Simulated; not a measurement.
# Heat capacity of Ir from its phonons

Iridium (Ir), cubic, space group Fm3̄m (No. 225), a = 3.870 Å. The phonons behind the curve were computed with PBE by density-functional perturbation theory on 4 × 4 × 4 wavevectors (a plane-wave cutoff of 816 eV and 16 × 16 × 16 k-points).

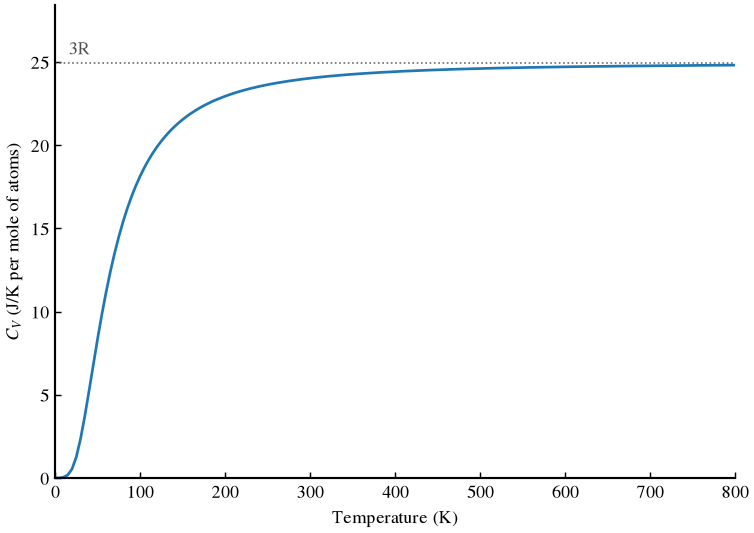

At 300 K the heat capacity is 24.0 J/K per mole of atoms, 96 % of the classical 3R = 24.9. It passes half of the classical value at 65 K. The highest phonon frequency is 188 cm⁻¹, which corresponds to 271 K: far below that temperature the stiffest modes are hardly excited. The calculation is harmonic and at constant volume, so a measured heat capacity at constant pressure lies somewhat higher at high temperature.

Measured cost: 84 s on 16 threads of Arm Neoverse V1, shared host (DFPT phonons and electron-phonon coupling, PBE, Ir, 1 atom, k-mesh 16×16×16, cutoff 816.3 eV, q-mesh 4×4×4).
